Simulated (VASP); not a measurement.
# CeSiI seen along its three axes

CeSiI in the trigonal space group P3̄m1; a = 4.108 Å and c = 11.634 Å. The picture shows the structure after relaxing cell and atoms with PBEsol+U in VASP.

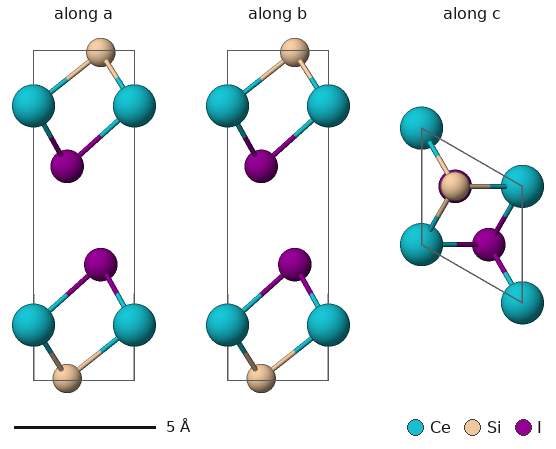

Down c the outline of the cell is a rhombus with angles of 60° and 120°, 4.11 Å on a side. The other two views show the cell's height c = 11.63 Å.

Atoms that lie behind one another merge in such a view: the 12 balls drawn show at 8 places down a, 8 places down b and 6 places down c.

The run (VASP, cell relaxation, PBEsol+U, spin-polarised, CeSiI, 6 atoms, k-mesh 6×6×2, cutoff 400 eV) took 11 min on 4 MPI ranks of Intel Xeon 6975P-C (Granite Rapids), shared host.
